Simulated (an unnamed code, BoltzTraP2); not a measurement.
# NaI: deformation potentials from strained cells

Aim: how do the band edges of NaI move and split under small strains? The cell was relaxed beforehand at this level; its volume lies 18.5 % under that of the starting entry.

Method: DFT LDA, scalar-relativistic, plane waves, PAW, in the unnamed code.

## (1) The structure

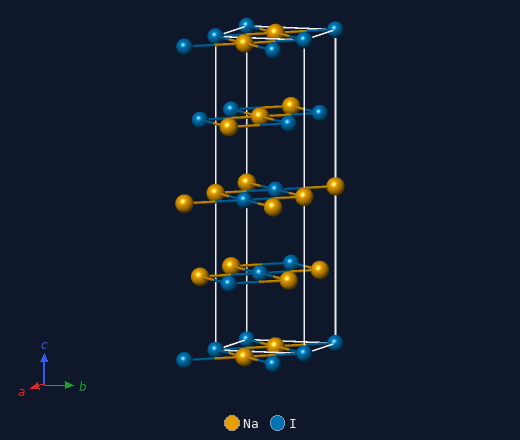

Start, viewed slightly off an axis; sodium orange, iodine blue. 2×1×1 cells are drawn. This picture shows the conventional cell, with its axes. Some periodic images of atoms are drawn too.

## (2) Tight relaxation

The runs that follow take small differences, which need a base closer to rest than an ordinary relaxation gives.

File input.yaml:

```yaml
crystal:
  lattice:
    - [-2.1506117062, 2.1506117062, 7.2274055274]
    - [2.1506117062, -2.1506117062, 7.2274055274]
    - [2.1506117062, 2.1506117062, -7.2274055274]
  atoms:
    - { symbol: Na, position: [0.25, 0.75, 0.5] }
    - { symbol: Na, position: [0.5, 0.5, 0.0] }
    - { symbol: I, position: [0.75, 0.25, 0.5] }
    - { symbol: I, position: [0.0, 0.0, 0.0] }
kpoints:
  mp_grid: { grid: [10, 10, 10] }
hamiltonian:
  xc: lda
scf:
  occupations: { method: fixed }
output:
  forces: true
  stress: true
  eigenvalues: true
relax:
  adjacent_minimum: "off"
  f_tol: 0.001
  max_steps: 60
  cell: { stress_tol: 0.01 }
```

The run is started by

```console
dft run input.yaml --threads 2 --pin off --max-ram 5120MiB --backend cpu --events-out ev --progress --plain --runs-dir out
```

Numbers of over 12 decimals in the logs are rounded to 6 here.

The program printed:

```text
[...]
cell:  # Å, volume = 133.7108 Å³
    - [-2.1506117062, 2.1506117062, 7.2274055274]
    - [2.1506117062, -2.1506117062, 7.2274055274]
    - [2.1506117062, 2.1506117062, -7.2274055274]
  atoms:
    - { symbol: Na, position: [0.250000, 0.750000, 0.500000] }
    - { symbol: Na, position: [0.500000, 0.500000, 0.0] }
    - { symbol: I, position: [0.750000, 0.250000, 0.500000] }
    - { symbol: I, position: [0.0, 0.0, 0.0] }
[key lines of the parts left out:]
SCF converged after 6 iterations
Free energy (F): -17649.441546 eV
Fermi energy:    3.558100 eV
P = ⅓ Tr σ = 0.0047 GPa (0.047 kbar)
```

The job ended after 11 s (2 threads of Intel Xeon 6975P-C (Granite Rapids), shared host; peak memory 0.65 GiB; 22 s of CPU time).

Little changed from the start: no atom moved by 0.005 Å and no cell edge by 0.1 %.

This step gave:

```
free energy                         : -17649.4415 eV
pressure                            : 0.004686 GPa
energy per atom                     : -4412.3604 eV
volume per atom                     : 33.43 Å³
VBM k                               : 0, 0, 0.1
CBM k                               : 0, 0, 0
gap on the ground-state mesh        : 2.498 eV
direct gap on the ground-state mesh : 2.524 eV
```

## (3) Curvature at the band edges

Central differences along 13 directions give the curvature at each extremum. Two step lengths are used, which the caption names.

input.yaml, the sections that differ from step 2:

```yaml
scf:
  occupations: { method: gaussian, width: 0.01 }
  n_extra_bands: 10
output:
  eigenvalues: true
  eigenstates:
    kpoints:
      - [0.0, 0.0, 0.0]
      - [-0.002738244, 0.002738244, 0.002738244]
      - [0.002738244, -0.002738244, 0.002738244]
      - [0.009202219, 0.009202219, -0.009202219]
      - [0.0, 0.0, 0.003872462]
      - [-0.003872462, 0.003872462, 0.0]
      - [0.00457072, 0.008443182, -0.00457072]
      - [-0.008443182, -0.00457072, 0.008443182]
      [... 98 more points cut here ...]
checkpoint:
  read: start.run
  write: ck
  compress: false
  write_wavefunctions: false
  write_every: 100000
# crystal, kpoints, hamiltonian: as in step 2
# relax: removed
```

The program printed:

```text
[...]
Crystal: 4 atoms, lattice volume = 133.711 Å³
Basis set: ecut = 420 eV, 2585 PW (Γ), FFT grids on a1+a3, a2+a3, a3
Bands: 36, of which v1, the nominal top of the filled ones, is band 26 counted from 1 (25 counted from 0)
Symmetry: 16 space group operations
[...]
k-points: 102 of 1000
[...]
--- Band table (eV; the first three rows and the last of 102) ---
  k-point 0: bands = [... 22 lower, 2.6774, 2.7449, 2.7449, 3.5320, 6.0563, 7.9661, 8.7301, 9.2430, ... 6 higher]
  k-point 1: bands = [... 22 lower, 2.4418, 2.4561, 2.5638, 3.5581, 6.6156, 8.4572, 8.9535, 9.6356, ... 6 higher]
  k-point 2: bands = [... 22 lower, 1.9875, 2.0019, 2.1946, 3.5422, 7.7287, 9.0085, 9.2028, 10.3298, ... 6 higher]
  k-point 101: bands = [... 22 lower, 2.4607, 2.4607, 2.9978, 2.9978, 7.2581, 7.2581, 9.2562, 9.2562, ... 6 higher]
[key lines of the parts left out:]
SCF converged after 3 iterations
Free energy (F): -17649.441546 eV
Fermi energy:    4.807202 eV
```

Elapsed: 9.3 s, on 2 threads; peak memory 0.64 GiB.

Numbers from this step:

```
gap                             : 2.494 eV
least direct gap at the extrema : 2.524 eV
```

Principal masses from central differences at 0.008 and 0.03 1/Å; none where several bands meet, where no mass tensor could be fitted or where the gap at the point is too small for a parabola. Band extrema:

```csv
band,point,k1,k2,k3,valleys in the zone,degeneracy,E - E_VBM (eV),direct gap there (eV),m1 (m_e),m2 (m_e),m3 (m_e),DOS mass of one valley (m_e),conductivity mass (m_e),non-parabolicity (1/eV)
conduction,Γ,0,0,0,1,1,2.494,2.524,0.254,0.254,0.267,0.258,0.258,-
valence,Γ-X 0.27,0,0,0.1343,4,1,0,3.418,0.349,2.76,3.82,1.54,0.861,-
```

The refined gap is 2.494 eV, 4 meV under the value on the ground-state mesh, which misses an extremum. Spin–orbit coupling is left out, and with these heavy atoms it can move the edges and change the masses.

## (4) Strained cell: uniform, +0.5 %

Uniform scaling of the cell gives the volume potentials and the stiffness against it.

The cell differs from the one that the last finished run ended in (a 7.841 → 7.880 Å, b 7.841 → 7.880 Å, c 7.841 → 7.880 Å).

File input.yaml:

```yaml
crystal:
  lattice:
    - [-2.1613647647, 2.1613647647, 7.263542555]
    - [2.1613647647, -2.1613647647, 7.263542555]
    - [2.1613647647, 2.1613647647, -7.263542555]
  atoms:
    - { symbol: Na, position: [0.25, 0.75, 0.5] }
    - { symbol: Na, position: [0.5, 0.5, 0.0] }
    - { symbol: I, position: [0.75, 0.25, 0.5] }
    - { symbol: I, position: [0.0, 0.0, 0.0] }
kpoints:
  mp_grid: { grid: [8, 8, 8] }
hamiltonian:
  xc: lda
scf:
  occupations: { method: gaussian, width: 0.01 }
  n_extra_bands: 7
output:
  forces: true
  stress: true
  eigenvalues: true
  eigenstates:
    kpoints:
      - [0.0, 0.0, 0.0]
      - [-0.134310515, 0.134310515, 0.0]
      - [0.0, 0.0, -0.134310515]
  write_potential: true
  volumetric_format: npy
```

The program printed:

```text
[...]
Crystal: 4 atoms, lattice volume = 135.726 Å³
Basis set: ecut = 420 eV, 2673 PW (Γ), FFT grids on a1−a2, a2, a1+a3
Bands: 33, of which v1, the nominal top of the filled ones, is band 26 counted from 1 (25 counted from 0)
Symmetry: 16 space group operations
[...]
k-points: 59 of 512
[...]
k-point 0: bands = [... 22 lower, 2.5457, 2.6116, 2.6116, 3.3878, 5.8889, 7.7920, 8.6000, 9.1167, ... 3 higher]
  k-point 1: bands = [... 22 lower, 2.2097, 2.2301, 2.3510, 3.4161, 6.6993, 8.5121, 8.8700, 9.7002, ... 3 higher]
  k-point 2: bands = [... 22 lower, 1.6625, 1.6746, 1.9488, 3.3521, 7.9714, 8.6413, 8.7305, 9.7872, ... 3 higher]
  k-point 58: bands = [... 22 lower, 2.3347, 2.3347, 2.8570, 2.8570, 7.0829, 7.0829, 9.1205, 9.1205, ... 3 higher]
[key lines of the parts left out:]
SCF converged after 6 iterations
Free energy (F): -17649.439895 eV
Fermi energy:    4.652533 eV
P = ⅓ Tr σ = -0.2594 GPa (-2.594 kbar)
```

Elapsed: 4.3 s, on 2 threads; peak memory 0.55 GiB; 8.2 s of CPU time.

From the run's Fermi level; bands 1 to 26 are filled. Levels at the listed points:

```csv
k1,k2,k3,band 24 (eV),band 25 (eV),band 26 (eV),band 27 (eV),band 28 (eV),band 29 (eV)
0,0,0,-2.041,-2.041,-1.265,1.236,3.139,3.947
-0.1343,0.1343,0,-2.463,-2.335,-1.236,2.149,3.952,4.233
0,0,-0.1343,-2.463,-2.335,-1.236,2.149,3.952,4.233
```

The pressure is -0.26 GPa.

The run ends at a pressure of -0.26 GPa.

## (5) Strained cell: uniform, -0.5 %

The same strain reversed: the difference of the two runs gives the linear term.

The cell differs from the one that the last finished run ended in (a 7.880 → 7.802 Å, b 7.880 → 7.802 Å, c 7.880 → 7.802 Å).

Changes to input.yaml since step 4:

```diff
@@ -2,5 +2,5 @@
   lattice:
-    - [-2.1613647647, 2.1613647647, 7.263542555]
-    - [2.1613647647, -2.1613647647, 7.263542555]
-    - [2.1613647647, 2.1613647647, -7.263542555]
+    - [-2.1398586477, 2.1398586477, 7.1912684998]
+    - [2.1398586477, -2.1398586477, 7.1912684998]
+    - [2.1398586477, 2.1398586477, -7.1912684998]
   atoms:
```

The program printed:

```text
[...]
Crystal: 4 atoms, lattice volume = 131.715 Å³
Basis set: ecut = 420 eV, 2529 PW (Γ), FFT grids on a1−a2, a2, a1+a3
Bands: 33, of which v1, the nominal top of the filled ones, is band 26 counted from 1 (25 counted from 0)
Symmetry: 16 space group operations
[...]
k-points: 59 of 512
[...]
k-point 0: bands = [... 22 lower, 2.8122, 2.8813, 2.8813, 3.6795, 6.2278, 8.1436, 8.8624, 9.3718, ... 3 higher]
  k-point 1: bands = [... 22 lower, 2.4589, 2.4769, 2.6047, 3.7118, 7.0588, 8.8822, 9.1745, 9.9847, ... 3 higher]
  k-point 2: bands = [... 22 lower, 1.8812, 1.8978, 2.1772, 3.6449, 8.3404, 8.9539, 9.0487, 10.1015, ... 3 higher]
  k-point 58: bands = [... 22 lower, 2.5896, 2.5896, 3.1419, 3.1419, 7.4366, 7.4366, 9.3955, 9.3955, ... 3 higher]
[key lines of the parts left out:]
SCF converged after 6 iterations
Free energy (F): -17649.439702 eV
Fermi energy:    4.969811 eV
P = ⅓ Tr σ = 0.2899 GPa (2.899 kbar)
```

Run time: 3.9 s. Hardware: 2 threads; peak memory 0.55 GiB.

From the run's Fermi level; bands 1 to 26 are filled. Levels at the listed points:

```csv
k1,k2,k3,band 24 (eV),band 25 (eV),band 26 (eV),band 27 (eV),band 28 (eV),band 29 (eV)
0,0,0,-2.088,-2.088,-1.29,1.258,3.174,3.893
-0.1343,0.1343,0,-2.535,-2.401,-1.258,2.193,4.006,4.224
0,0,-0.1343,-2.535,-2.401,-1.258,2.193,4.006,4.224
```

The pressure is 0.29 GPa.

The run ends at a pressure of 0.29 GPa.

## (6) Strained cell: along x, +0.5 %

A stretch along x gives the potentials and stresses for that axis.

The cell differs from the one that the last finished run ended in (a 7.802 → 7.844 Å, b 7.802 → 7.844 Å, c 7.802 → 7.844 Å).

input.yaml, the sections that differ from step 5:

```yaml
crystal:
  lattice:
    - [-2.1613647647, 2.1506117062, 7.2274055274]
    - [2.1613647647, -2.1506117062, 7.2274055274]
    - [2.1613647647, 2.1506117062, -7.2274055274]
  atoms:
    - { symbol: Na, position: [0.25, 0.75, 0.5] }
    - { symbol: Na, position: [0.5, 0.5, 0.0] }
    - { symbol: I, position: [0.75, 0.25, 0.5] }
    - { symbol: I, position: [0.0, 0.0, 0.0] }
relax:
  adjacent_minimum: "off"
  f_tol: 0.002
  max_steps: 30
# kpoints, hamiltonian, scf, output: as in step 5
```

The program printed:

```text
[...]
--- Relaxed structure (4 steps of the walk, 3 accepted, 0 SCFs on fresh bases) ---
  F+E_penalty+E_count = -17649.44115152 eV   max|allowed force component| = 5.273e-5 eV/Å
  atoms:
    - { symbol: Na, position: [0.251110, 0.751110, 0.500000] }
    - { symbol: Na, position: [0.498890, 0.498890, 0] }
    - { symbol: I, position: [0.750259, 0.250259, 0.5] }
    - { symbol: I, position: [-0.000259117, -0.000259117, 0] }
[key lines of the parts left out:]
SCF converged after 5 iterations
Free energy (F): -17649.441152 eV
Fermi energy:    4.758958 eV
P = ⅓ Tr σ = -0.1142 GPa (-1.142 kbar)
```

The job ended after 22 s (2 threads; peak memory 0.65 GiB; 43 s of CPU time).

The steps of the relaxation:

```csv
step,energy less that of the first step (eV),largest force component (eV/Å)
1,0.0000,0.0045
2,0.0017,0.0522
3,-0.0001,0.0045
4,-0.0001,0.0001
```

Relaxation step 2 was tried and not accepted.

Forces are held to the 8 operations that the run works with; a distortion that breaks them can't arise in this run.

The atoms that moved most (Å):

```csv
atom,dx,dy,dz,length
Na1,0.000,0.000,0.016,0.016
Na2,0.000,0.000,-0.016,0.016
```

Final coordinates:

```cif
data_structure
_symmetry_space_group_name_H-M 'P 1'
_symmetry_Int_Tables_number 1
_cell_length_a 7.8442
_cell_length_b 7.8442
_cell_length_c 7.8442
_cell_angle_alpha 148.012
_cell_angle_beta 148.176
_cell_angle_gamma 45.747
_cell_volume 134.38
loop_
_atom_site_label
_atom_site_type_symbol
_atom_site_fract_x
_atom_site_fract_y
_atom_site_fract_z
_atom_site_occupancy
Na1 Na 0.25111 0.75111 0.50000 1
Na2 Na 0.49889 0.49889 0.00000 1
I3 I 0.75026 0.25026 0.50000 1
I4 I 0.99974 0.99974 0.00000 1
```

From the run's Fermi level; bands 1 to 26 are filled. Levels at the listed points:

```csv
k1,k2,k3,band 24 (eV),band 25 (eV),band 26 (eV),band 27 (eV),band 28 (eV),band 29 (eV)
0,0,0,-2.072,-2.046,-1.266,1.237,3.143,3.923
-0.1343,0.1343,0,-2.48,-2.357,-1.236,2.157,3.96,4.224
0,0,-0.1343,-2.48,-2.357,-1.236,2.157,3.96,4.224
```

## (7) Strained cell: along x, -0.5 %

The same strain reversed: the difference of the two runs gives the linear term.

The cell differs from the one that the last finished run ended in (α 148.0 → 148.3°, γ 45.7 → 45.5°; other edges change by under 0.2 %).

Changes to input.yaml since step 6:

```diff
@@ -2,5 +2,5 @@
   lattice:
-    - [-2.1613647647, 2.1506117062, 7.2274055274]
-    - [2.1613647647, -2.1506117062, 7.2274055274]
-    - [2.1613647647, 2.1506117062, -7.2274055274]
+    - [-2.1398586477, 2.1506117062, 7.2274055274]
+    - [2.1398586477, -2.1506117062, 7.2274055274]
+    - [2.1398586477, 2.1506117062, -7.2274055274]
   atoms:
```

The program printed:

```text
[...]
Crystal: 4 atoms, lattice volume = 133.042 Å³
Basis set: ecut = 420 eV, 2565 PW (Γ), FFT grids on a1−a2, a2, a2+a3
Bands: 33, of which v1, the nominal top of the filled ones, is band 26 counted from 1 (25 counted from 0)
Symmetry: 8 space group operations
[...]
k-points: 95 of 512
[...]
--- Relaxed structure (4 steps of the walk, 3 accepted, 0 SCFs on fresh bases) ---
  F+E_penalty+E_count = -17649.44107571 eV   max|allowed force component| = 4.503e-4 eV/Å
  atoms:
    - { symbol: Na, position: [0.248858, 0.748858, 0.500000] }
    - { symbol: Na, position: [0.501142, 0.501142, 0] }
    - { symbol: I, position: [0.749741, 0.249741, 0.5] }
    - { symbol: I, position: [0.000258769, 0.000258769, 0] }
[key lines of the parts left out:]
SCF converged after 5 iterations
Free energy (F): -17649.441076 eV
Fermi energy:    4.860081 eV
P = ⅓ Tr σ = 0.1281 GPa (1.281 kbar)
```

It took 21 s on 2 threads; peak memory 0.65 GiB; 42 s of CPU time.

Relaxation path:

```csv
step,energy less that of the first step (eV),largest force component (eV/Å)
1,0.0000,0.0044
2,0.0017,0.0532
3,-0.0001,0.0041
4,-0.0001,0.0004
```

Relaxation step 2 was tried and not accepted.

The run keeps the 8 symmetry operations that it works with, so distortions that break them were not tested.

The atoms that moved most (Å):

```csv
atom,dx,dy,dz,length
Na1,0.000,0.000,-0.017,0.017
Na2,0.000,0.000,0.017,0.017
```

Final coordinates:

```cif
data_structure
_symmetry_space_group_name_H-M 'P 1'
_symmetry_Int_Tables_number 1
_cell_length_a 7.8383
_cell_length_b 7.8383
_cell_length_c 7.8383
_cell_angle_alpha 148.314
_cell_angle_beta 148.151
_cell_angle_gamma 45.542
_cell_volume 133.04
loop_
_atom_site_label
_atom_site_type_symbol
_atom_site_fract_x
_atom_site_fract_y
_atom_site_fract_z
_atom_site_occupancy
Na1 Na 0.24886 0.74886 0.50000 1
Na2 Na 0.50114 0.50114 0.00000 1
I3 I 0.74974 0.24974 0.50000 1
I4 I 0.00026 0.00026 0.00000 1
```

From the run's Fermi level; bands 1 to 26 are filled. Levels at the listed points:

```csv
k1,k2,k3,band 24 (eV),band 25 (eV),band 26 (eV),band 27 (eV),band 28 (eV),band 29 (eV)
0,0,0,-2.083,-2.056,-1.289,1.258,3.169,3.919
-0.1343,0.1343,0,-2.499,-2.377,-1.257,2.185,3.997,4.234
0,0,-0.1343,-2.499,-2.377,-1.257,2.185,3.997,4.234
```

First to last step the energy falls by 0.000 eV; the largest move, 0.017 Å, is that of Na1 and 1 other atom alike.

[end of part 1 of 2]

[Launcher and loader lines and one remark on files are left out of these logs.]

[Logs are printed without paths, hosts, clocks, repeated set-up lines and the standing remarks that a program may print on its own settings, such as how far it seeks lower states.]

[Hosts, paths, dates, database ids (printed as entryN), source tags and the programs' standing remarks are cut or masked in the printed files.]
